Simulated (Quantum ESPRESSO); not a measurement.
# How Be2C absorbs and reflects light, part 3 of 3

Aim: the dielectric function of Be2C, and the optical constants that follow from it. The cell comes from an older database entry, whose edges can differ from later determinations, mostly by under a per cent.

Quantum ESPRESSO 7.5; DFT, PBE, plane waves with norm-conserving potentials (PseudoDojo), scalar-relativistic, independent-particle optical response without local fields and without the non-local commutator.

So far. Step 2 (Ground state): There is a gap, 1.32 eV on this mesh (points off the mesh can give less), so no carriers' term is needed.

The database entry behind the starting cell differs from later determinations by our own check (0.1 to 0.3 % short, probably kX units), so it need not match the best structure at ambient conditions.

## Step 5: Dielectric function

With the density converged, the vertical transitions are summed over the zone.

This step: DFT, PBE, plane waves with norm-conserving potentials (PseudoDojo), scalar-relativistic, independent-particle optical response without local fields and without the non-local commutator (Quantum ESPRESSO 7.5).

Contents of epsilon.in:

```
&inputpp
  prefix = 'x'
  outdir = './tmp'
  calculation = 'eps'
/
&energy_grid
  smeartype = 'gauss'
  intersmear = 0.3
  wmin = 0.0
  wmax = 22
  nw = 500
/
```

The run is started by

```bash
$ mpirun -n 4 epsilon.x -nk 4 -in epsilon.in
```

Output:

```text
[banner, memory and clock lines left out]

     Broadcasting variables...

     IMPORTANT: XC functional enforced from input :
     Exchange-correlation= PBE
                           (   1   4   3   4   0   0   0)
     Any further DFT definition will be discarded

     G-vector sticks info

     Fermi energy [eV] is: 10.10134
     The system is a dielectric...
     metallic system: redefining wmin =     0.000000

     Performing eps calculation...

     xx,yy,zz plasmon frequences [eV] are:    21.309259187   21.309259537   21.309259900
```

Elapsed: 2.8 s, on 4 MPI ranks of Intel Xeon Platinum 8175M at 2.50GHz (Skylake/Cascade Lake), shared host; peak memory 0.05 GiB.

Read-outs, printed or worked out from the files:

- electronic dielectric constant ε∞, mean over x, y and z (by symmetry where fewer were run): 7.571
- main peak of Im epsilon, first axis: 7.299 eV

The Im ε, any direction has structure finer than the step of the table below, so its rows give means over 2 eV, whole bins alone (the curve runs from 0 to 22 eV). Peaks (eV: height): 7.3: 28.6, 8.2: 21.4.

Values under the direct gap are tails of Lorentzian lines. The Im ε, any direction by photon energy; means over each step:

```
photon energy (eV)  Im ε, any direction
                 2               0.0929
                 4                 1.13
                 6                 8.34
                 8                 18.1
                10                 6.33
                12                 3.21
                14                 1.64
                16                0.864
                18                0.536
                20                0.337
```

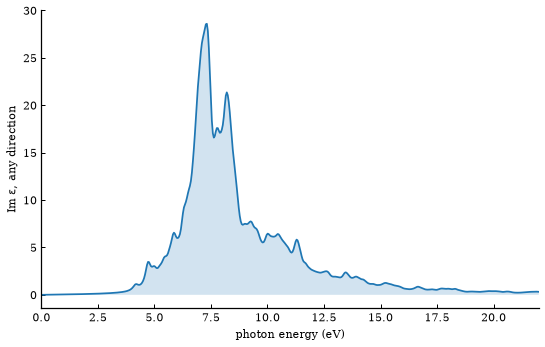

Im ε, any direction against photon energy.

The Re ε, any direction by photon energy:

```
photon energy (eV)  Re ε, any direction
                 0                 7.57
                 1                 7.69
                 2                 8.09
                 3                 8.93
                 4                 10.9
                 5                 12.0
                 6                 14.8
                 7                 16.2
                 8                0.455
                 9                -5.54
                10                -3.28
                11                -4.05
                12                -3.86
                13                -2.68
                14                -2.45
                15                -1.70
                16                -1.61
                17                -1.15
                18               -0.829
                19               -0.612
                20               -0.383
                21               -0.232
                22              -0.0769
```

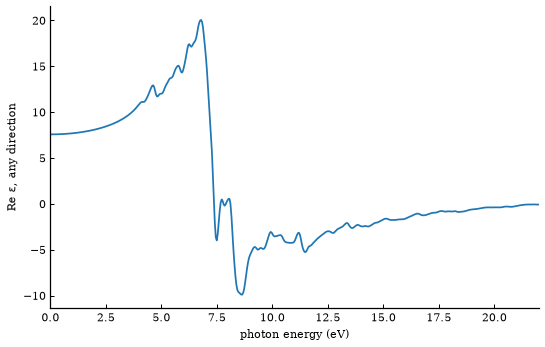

Re ε, any direction, plotted against photon energy.

The loss function −Im 1/ε at q → 0, any direction has structure finer than the step of the table below, so its rows give means over 2 eV, whole bins alone (the curve runs from 0 to 22 eV). Peaks (eV: height): 21.3: 3.31.

Values under the direct gap are tails of Lorentzian lines. The loss function −Im 1/ε at q → 0, any direction by energy loss; means over each step:

```csv
energy loss (eV),"loss function −Im 1/ε at q → 0, any direction"
2,0.00135
4,0.00814
6,0.0222
8,0.0502
10,0.111
12,0.132
14,0.202
16,0.298
18,0.530
20,1.28
```

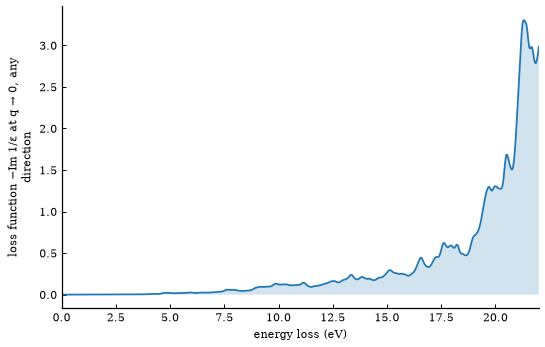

Loss function −Im 1/ε at q → 0, any direction, plotted against energy loss.

Refractive index n and extinction k against photon energy:

```csv
photon energy (eV),n,k
0,2.75,0
1,2.77,0.00672
2,2.84,0.0152
3,2.99,0.0295
4,3.30,0.103
5,3.49,0.432
6,3.92,0.765
7,4.76,2.54
8,3.01,2.93
9,1.37,2.73
10,1.40,2.29
11,1.02,2.26
12,0.628,2.06
13,0.555,1.73
14,0.555,1.66
15,0.390,1.36
16,0.271,1.30
17,0.256,1.10
18,0.332,0.969
19,0.215,0.812
20,0.285,0.682
21,0.215,0.527
22,0.353,0.449
```

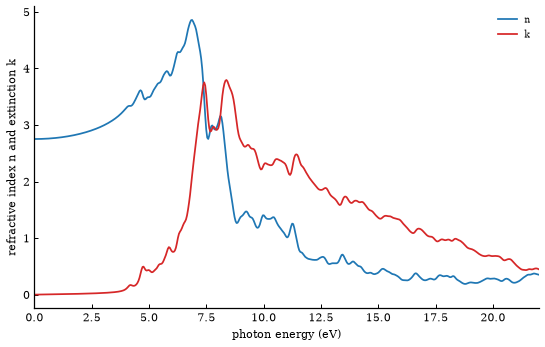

Refractive index n and extinction k, plotted against photon energy.

The reflectivity at normal incidence, any direction has structure finer than the step of the table below, so its rows give means over 2 eV, whole bins alone (the curve runs from 0 to 22 eV). Peaks (eV: height): 7.4: 59.3, 8.7: 67.2, 11.8: 64.7, 14.5: 64.7, 16.0: 67.6, 17.0: 63.3, 18.7: 65.4.

The reflectivity at normal incidence, any direction by photon energy; means over each step:

```
photon energy (eV)  reflectivity at normal incidence, any direction (%)
                 2                                                 23.2
                 4                                                 28.6
                 6                                                 39.1
                 8                                                 57.8
                10                                                 53.4
                12                                                 59.8
                14                                                 58.5
                16                                                 60.2
                18                                                 57.0
                20                                                 50.8
```

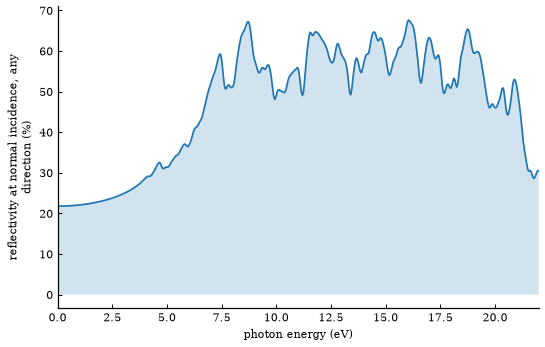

Reflectivity at normal incidence, any direction against photon energy.

From ε follow the optical constants at some laser and lamp lines:

| wavelength (nm) | n | k | R (%) | 1/α |
| --- | --- | --- | --- | --- |
| 1064 | 2.78 | 0.008 | 22.2 | 11 µm |
| 800 | 2.81 | 0.011 | 22.5 | 5.8 µm |
| 633 | 2.84 | 0.015 | 23.0 | 3.4 µm |
| 450 | 2.94 | 0.025 | 24.3 | 1.4 µm |
| 365 | 3.08 | 0.040 | 26.0 | 721 nm |
| 308 | 3.31 | 0.112 | 28.8 | 220 nm |
| 193 | 4.33 | 1.167 | 41.8 | 13 nm |

Below the direct gap, k and the depth come from the tails of the Lorentzian lines, not from transitions.

Rows near the edge hang on the gap, which this functional as a rule makes too small, and phonon-assisted absorption is left out.

## Step 6: Outcome

```yaml
electronic_dielectric_constant_eps_infinity_mean_over_x_y_and_z_by_symmetry_where_fewer_were_run_independent_particles: 7.57
main_peak_of_im_epsilon_first_axis: 7.30 eV
```

At this level (PBE, independent particles) Be2C has ε∞ = 7.57 and n = 2.77 at 1550 nm, and Im ε peaks at 7.3 eV. Distinct maxima of Im ε, read by a parabola through the highest points, lie at 7.30 eV (29), 8.20 eV (21) and 11.30 eV (5.8). Excitons and phonon-assisted transitions are missing, and so are local fields; PBE gaps are as a rule too small, which pulls the onset down and ε∞ up. epsilon.x leaves out the commutator of the non-local potential, so its intensities are off, as a rule too high. The sum runs over mesh points, so small or evenly spaced maxima can still be ripples of the mesh.

[Machine, clock, banner and «Message from routine» lines are left out of the logs.]

[Logs are printed without paths, hosts, clocks, repeated set-up lines and the standing remarks that a program may print on its own settings, such as how far it seeks lower states.]

[Hosts, paths, dates, database ids (printed as entryN), source tags and the programs' standing remarks are cut or masked in the printed files.]
